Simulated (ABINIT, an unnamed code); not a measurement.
## CsPbF3 (Pm-3m): G0W0 with ABINIT, start to end

Wanted: ground state, empty states, screening and self-energy for CsPbF3 (Pm-3m).

Calculated with ABINIT 10.8.3; PBEsol and many-body steps on it, plane waves.

## Step 1: Starting point

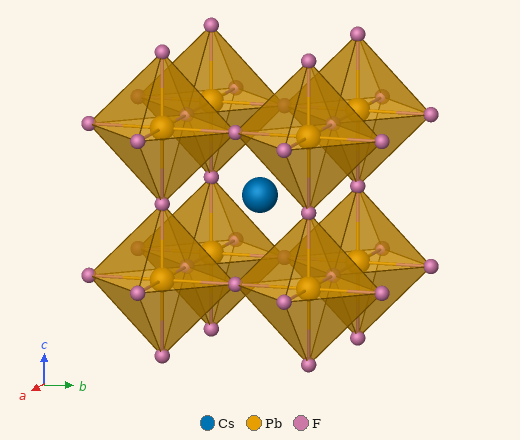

Start, viewed slightly off an axis; caesium blue, lead orange, fluorine pink. Some periodic images of atoms are drawn too.

The cell and positions come from the Crystallography Open Database and are kept as given unless a step says otherwise. Spin-orbit coupling is left out unless a step names it.

## Step 2: Ground state

This step: ABINIT 10.8.3; DFT, PBEsol, plane waves, norm-conserving pseudopotentials.

The ground-state density comes first.

Contents of run.abi:

```
acell 3*1.0 Angstrom
rprim 
  4.774800000000 0.000000000000 0.000000000000
  0.000000000000 4.774800000000 0.000000000000
  0.000000000000 0.000000000000 4.774800000000
ntypat 3
znucl 55 82 9
natom 5
typat 1 2 3 3 3
xred 
  0.500000000000 0.500000000000 0.500000000000
  0.000000000000 0.000000000000 0.000000000000
  0.500000000000 0.000000000000 0.000000000000
  0.000000000000 0.500000000000 0.000000000000
  0.000000000000 0.000000000000 0.500000000000
pp_dirpath "pseudos"
pseudos "Cs.upf, Pb.upf, F.upf"
ecut 36
ngkpt 4 4 4
nshiftk 1
shiftk 0 0 0
kptopt 1
chksymbreak 0
nband 28
occopt 1
tolvrs 1e-10
nstep 60
prtwf 0
optforces 0
optstress 0
indata_prefix "in"
outdata_prefix "out"
tmpdata_prefix "tmp"
```

Run with:

```
$ OMP_NUM_THREADS=1 mpirun -n 4 abinit run.abi > log
```

Numbers of over 12 decimals in the logs are rounded to 6 here.

The log of the run:

```text
.Version 10.8.3 of ABINIT. v10.8.2 released Aug 2026.

 Symmetries : space group Pm -3 m (#221); Bravais cP (primitive cubic)
================================================================================
 Values of the parameters that define the memory need of the present run
     intxc =       0    ionmov =       0      iscf =       7    lmnmax =       8
     lnmax =       8     mgfft =      50  mpssoang =       4    mqgrid =    3001
     natom =       5  nloc_mem =       1    nspden =       1   nspinor =       1
    nsppol =       1      nsym =      48    n1xccc =    2501    ntypat =       3
    occopt =       1   xclevel =       2
-    mband =          28        mffmem =           1         mkmem =           3
       mpw =        7596          nfft =      125000          nkpt =          10
================================================================================
  Rough estimation (10% accuracy) of disk space for files :
================================================================================

--------------------------------------------------------------------------------
------------- Echo of variables that govern the present computation ------------
--------------------------------------------------------------------------------
 -outvars: echo values of preprocessed input variables --------
            acell      1.8897261259E+00  1.8897261259E+00  1.8897261259E+00 Bohr

      chksymbreak           0
             ecut      3.60000000E+01 Hartree
-          fftalg         312

              ixc     -116133
              kpt      0.00000000E+00  0.00000000E+00  0.00000000E+00
                       2.50000000E-01  0.00000000E+00  0.00000000E+00
                       5.00000000E-01  0.00000000E+00  0.00000000E+00
                       2.50000000E-01  2.50000000E-01  0.00000000E+00
                       5.00000000E-01  2.50000000E-01  0.00000000E+00
                       5.00000000E-01  5.00000000E-01  0.00000000E+00
                       2.50000000E-01  2.50000000E-01  2.50000000E-01
                       5.00000000E-01  2.50000000E-01  2.50000000E-01
                       5.00000000E-01  5.00000000E-01  2.50000000E-01
                       5.00000000E-01  5.00000000E-01  5.00000000E-01
         kptrlatt        4    0    0      0    4    0      0    0    4
          kptrlen      3.60922572E+01
P           mkmem           3
            natom           5
            nband          28
            ngfft          50      50      50
             nkpt          10
            nstep          60
             nsym          48
           ntypat           3
              occ      2.000000  2.000000  2.000000  2.000000  2.000000  2.000000
                       2.000000  2.000000  2.000000  2.000000  2.000000  2.000000
                       2.000000  2.000000  2.000000  2.000000  2.000000  2.000000
                       2.000000  2.000000  2.000000  2.000000  0.000000  0.000000
                       0.000000  0.000000  0.000000  0.000000
        optforces           0
        optstress           0
            prtwf           0
            rprim      4.7748000000E+00  0.0000000000E+00  0.0000000000E+00
                       0.0000000000E+00  4.7748000000E+00  0.0000000000E+00
[...]
spgroup         221

           tolvrs      1.00000000E-10

             xred      5.0000000000E-01  5.0000000000E-01  5.0000000000E-01
[...]
znucl       55.00000   82.00000    9.00000

================================================================================

 chkinp: Checking input parameters for consistency.

================================================================================
== DATASET  1 ==================================================================
-   mpi_nproc: 4, omp_nthreads: 1 (-1 if OMP is not activated)

--- !DatasetInfo
iteration_state: {dtset: 1, }
dimensions: {natom: 5, nkpt: 10, mband: 28, nsppol: 1, nspinor: 1, nspden: 1, mpw: 7596, }
cutoff_energies: {ecut:  36.0, pawecutdg:  -1.0, }
electrons: {nelect:   4.40000000E+01, charge:   0.00000000E+00, occopt:   1.00000000E+00, tsmear:   1.00000000E-02, }

 Real(R)+Recip(G) space primitive vectors, cartesian coordinates (Bohr,Bohr^-1):
 R(1)=  9.0230643  0.0000000  0.0000000  G(1)=  0.1108271  0.0000000  0.0000000
 R(2)=  0.0000000  9.0230643  0.0000000  G(2)=  0.0000000  0.1108271  0.0000000
 R(3)=  0.0000000  0.0000000  9.0230643  G(3)=  0.0000000  0.0000000  0.1108271
 Unit cell volume ucvol=  7.3461900E+02 bohr^3
 Angles (23,13,12)=  9.00000000E+01  9.00000000E+01  9.00000000E+01 degrees

 getcut: wavevector=  0.0000  0.0000  0.0000  ngfft=  50  50  50
         ecut(hartree)=     36.000   => boxcut(ratio)=   2.05163

--- Pseudopotential description ------------------------------------------------
- Cs Generated using ONCVPSP code by D. R. Hamann
- 55.00000   9.00000  180301                  znucl, zion, pspdat
12 -116133 3 -1 2384                          pspcod,pspxc,lmax,lloc,mmax
     nproj     2     2     2     2
  pspatm : epsatm=   22.12462466
         --- l  ekb(1:nproj) -->
[...]
pspatm: atomic psp has been read  and splines computed

- Pb Generated using ONCVPSP code by D. R. Hamann
- 82.00000  14.00000  180301                  znucl, zion, pspdat
12 -116133 2 -1 1678                          pspcod,pspxc,lmax,lloc,mmax
     nproj     2     2     2     0
  pspatm : epsatm=   44.32674817
         --- l  ekb(1:nproj) -->
[...]
pspatm: atomic psp has been read  and splines computed

- F Generated using ONCVPSP code by D. R. Hamann
-  9.00000   7.00000  180301                  znucl, zion, pspdat
12 -116133 2 -1 832                           pspcod,pspxc,lmax,lloc,mmax
     nproj     2     2     1     0
  pspatm : epsatm=    4.89824381
         --- l  ekb(1:nproj) -->
[...]
2   -2.394754
 pspatm: atomic psp has been read  and splines computed

   3.57042859E+03                                ecore*ucvol(ha*bohr**3)
--------------------------------------------------------------------------------

_setup2: Arith. and geom. avg. npw (full set) are    7573.266    7573.237

================================================================================

--- !BeginCycle
iteration_state: {dtset: 1, }
solver: {iscf: 7, nstep: 60, nline: 4, wfoptalg: 0, }
tolerances: {tolvrs: 1.00E-10, }

     iter   Etot(hartree)      deltaE(h)  residm     vres2
 ETOT  1  -166.89138287962    -1.669E+02 1.844E-01 3.584E+02
 ETOT  2  -167.43621729630    -5.448E-01 5.981E-02 1.564E+02
 ETOT  3  -167.50112332768    -6.491E-02 2.034E-02 5.784E+01
 ETOT  4  -167.51413284999    -1.301E-02 1.901E-03 2.214E+00
 ETOT  5  -167.51430611562    -1.733E-04 2.265E-03 2.173E-01
 ETOT  6  -167.51431619207    -1.008E-05 3.597E-04 7.176E-02
 ETOT  7  -167.51432223210    -6.040E-06 2.986E-04 6.254E-03
 ETOT  8  -167.51432326093    -1.029E-06 1.541E-04 6.365E-05
 ETOT  9  -167.51432327034    -9.408E-09 1.819E-04 9.874E-07
 ETOT 10  -167.51432327072    -3.813E-10 8.327E-05 3.244E-07
 ETOT 11  -167.51432327085    -1.288E-10 9.523E-05 1.170E-08
 ETOT 12  -167.51432327085     6.821E-13 4.108E-05 4.960E-10
 ETOT 13  -167.51432327084     1.131E-11 4.647E-05 2.966E-10
 ETOT 14  -167.51432327085    -1.009E-11 1.944E-05 1.062E-12

 At SCF step   14       vres2   =  1.06E-12 < tolvrs=  1.00E-10 =>converged.

--- !ResultsGS
iteration_state: {dtset: 1, }
comment   : Summary of ground state results
lattice_vectors:
- [  9.0230643,   0.0000000,   0.0000000, ]
- [  0.0000000,   9.0230643,   0.0000000, ]
- [  0.0000000,   0.0000000,   9.0230643, ]
lattice_lengths: [   9.02306,    9.02306,    9.02306, ]
lattice_angles: [ 90.000,  90.000,  90.000, ] # degrees, (23, 13, 12)
lattice_volume:   7.3461900E+02
convergence: {deltae: -1.009E-11, res2:  1.062E-12, residm:  1.944E-05, diffor:  0.000E+00, }
etotal    :  -1.67514323E+02
entropy   :   0.00000000E+00
fermie    :   1.12022587E-01
cartesian_stress_tensor: null
pressure_GPa: null
xred      :
- [  5.0000E-01,   5.0000E-01,   5.0000E-01, Cs]
- [  0.0000E+00,   0.0000E+00,   0.0000E+00, Pb]
- [  5.0000E-01,   0.0000E+00,   0.0000E+00,  F]
- [  0.0000E+00,   5.0000E-01,   0.0000E+00,  F]
- [  0.0000E+00,   0.0000E+00,   5.0000E-01,  F]
cartesian_forces: null
force_length_stats: {min: null, max: null, mean: null, }

 Integrated electronic density in atomic spheres:
 ------------------------------------------------
 Atom  Sphere_radius  Integrated_density
[...]
================================================================================

 ----iterations are completed or convergence reached----

 Mean square residual over all n,k,spin=   13.861E-08; max=  19.436E-06
 reduced coordinates (array xred) for    5 atoms
       0.500000000000      0.500000000000      0.500000000000
       0.000000000000      0.000000000000      0.000000000000
       0.500000000000      0.000000000000      0.000000000000
       0.000000000000      0.500000000000      0.000000000000
       0.000000000000      0.000000000000      0.500000000000
 rms dE/dt=  0.0000E+00; max dE/dt=  0.0000E+00; dE/dt below (all hartree)
    1       0.000000000000      0.000000000000      0.000000000000
    2       0.000000000000      0.000000000000      0.000000000000
    3       0.000000000000      0.000000000000      0.000000000000
    4       0.000000000000      0.000000000000      0.000000000000
    5       0.000000000000      0.000000000000      0.000000000000

 cartesian coordinates (angstrom) at end:
    1      2.387400     2.387400     2.387400
    2      0.000000     0.000000     0.000000
    3      2.387400     0.000000     0.000000
    4      0.000000     2.387400     0.000000
    5      0.000000     0.000000     2.387400
 length scales=  1.889726125908  1.889726125908  1.889726125908 bohr
              =  1.000000000000  1.000000000000  1.000000000000 angstroms
 prteigrs : about to open file out_EIG
 Fermi (or HOMO) energy (hartree) =   0.11202   Average Vxc (hartree)=  -0.33566
 Eigenvalues (hartree) for nkpt=  10  k points:
 kpt#   1, nband= 28, wtk=  0.01563, kpt=  0.0000  0.0000  0.0000 (reduced coord)
  -0.72134   -0.71385   -0.71385   -0.66591   -0.47475   -0.47475   -0.47475   -0.46440
  -0.46440   -0.18438   -0.18438   -0.18438   -0.10826   -0.09088   -0.09088   -0.09088
  -0.03058   -0.03058   -0.03058   -0.02532   -0.02532   -0.02532    0.27221    0.27707
   0.27707    0.34299    0.34299    0.34299
 prteigrs : prtvol=0 or 1, do not print more k-points.

--- !EnergyTerms
iteration_state     : {dtset: 1, }
comment             : Components of total free energy in Hartree
kinetic             :  8.81003726854934E+01
hartree             :  4.87714041539877E+01
xc                  : -4.29730431643980E+01
Ewald energy        : -1.02679344700023E+02
psp_core            :  4.86024535168682E+00
local_psp           : -1.44731587190783E+02
non_local_psp       : -1.88623704068092E+01
total_energy        : -1.67514323270845E+02
total_energy_eV     : -4.55829695225709E+03
band_energy         : -1.24209401751694E+01

== END DATASET(S) ==============================================================
================================================================================

 -outvars: echo values of variables after computation  --------
           etotal     -1.6751432327E+02
            nband          28
             nkpt          10
          spgroup         221
 [... the other variables as echoed above ...]

 Calculation completed.
```

Wall time 34 s (4 MPI ranks of Arm Neoverse V2, shared host); peak memory 0.38 GiB; 2.2 min of CPU time.

This step gave:

```yaml
total_energy: -4558.2970 eV
gap: 2.530 eV
k_of_the_valence_top: 0.5, 0.5, 0.5
k_of_the_conduction_bottom: 0.5, 0.5, 0.5
least_direct_gap: 2.530 eV
```

The gap is direct, at (0.500, 0.500, 0.500).

(Part 1 of 3 ends here.)

[Paths, hosts, dates, memory and timing lines, banners, echoed tables and standing remarks are left out of the program output.]

[Logs are printed without paths, hosts, clocks, repeated set-up lines and the standing remarks that a program may print on its own settings, such as how far it seeks lower states.]

[Runs of the session that timed out or met a known fault of the program may be left out.]

[Hosts, paths, dates, database ids (printed as entryN), source tags and the programs' standing remarks are cut or masked in the printed files.]

[G0W0 gaps are taken among the corrected bands and points alone; a level outside them can change the order at an edge.]

[Where the unnamed code stands beside ABINIT at settings called matched, ABINIT's density can come from a denser mesh and the files from another edition; pairs whose starting gaps differed by over 0.03 eV were left out, so agreement reads better than it is.]
